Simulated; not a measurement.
# How the atoms of IrO₂ vibrate

IrO₂, tetragonal, space group P4₂/mnm (No. 136), a = 4.471 Å and c = 3.154 Å. The arrows show how the atoms move in three of the vibrations at the zone centre; half a period later all arrows turn round. Modes computed with PBEsol by linear response, at the computed lattice constants.

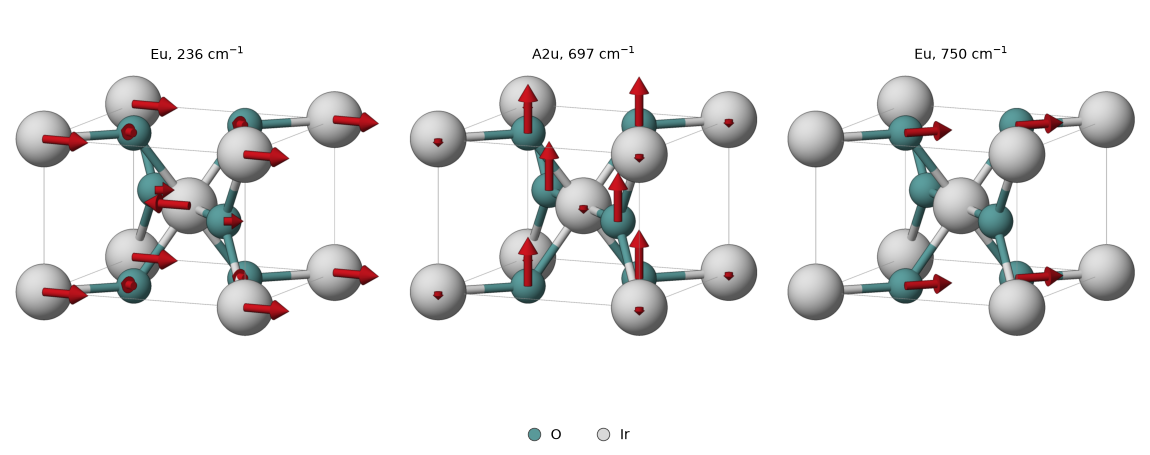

The Eu mode at 236 cm⁻¹ is twofold, so the motion can also point elsewhere; in it Ir has 97 % of the kinetic energy. The A2u mode at 697 cm⁻¹: O has 86 % of the kinetic energy. The Eu mode at 750 cm⁻¹ is twofold, so the motion can also point elsewhere; in it O has 93 % of the kinetic energy.

Measured cost: 2.1 min on 4 threads of Arm Neoverse N1, shared host (DFPT phonons, PBEsol, IrO2, 6 atoms, k-mesh 8×8×12, cutoff 420 eV).
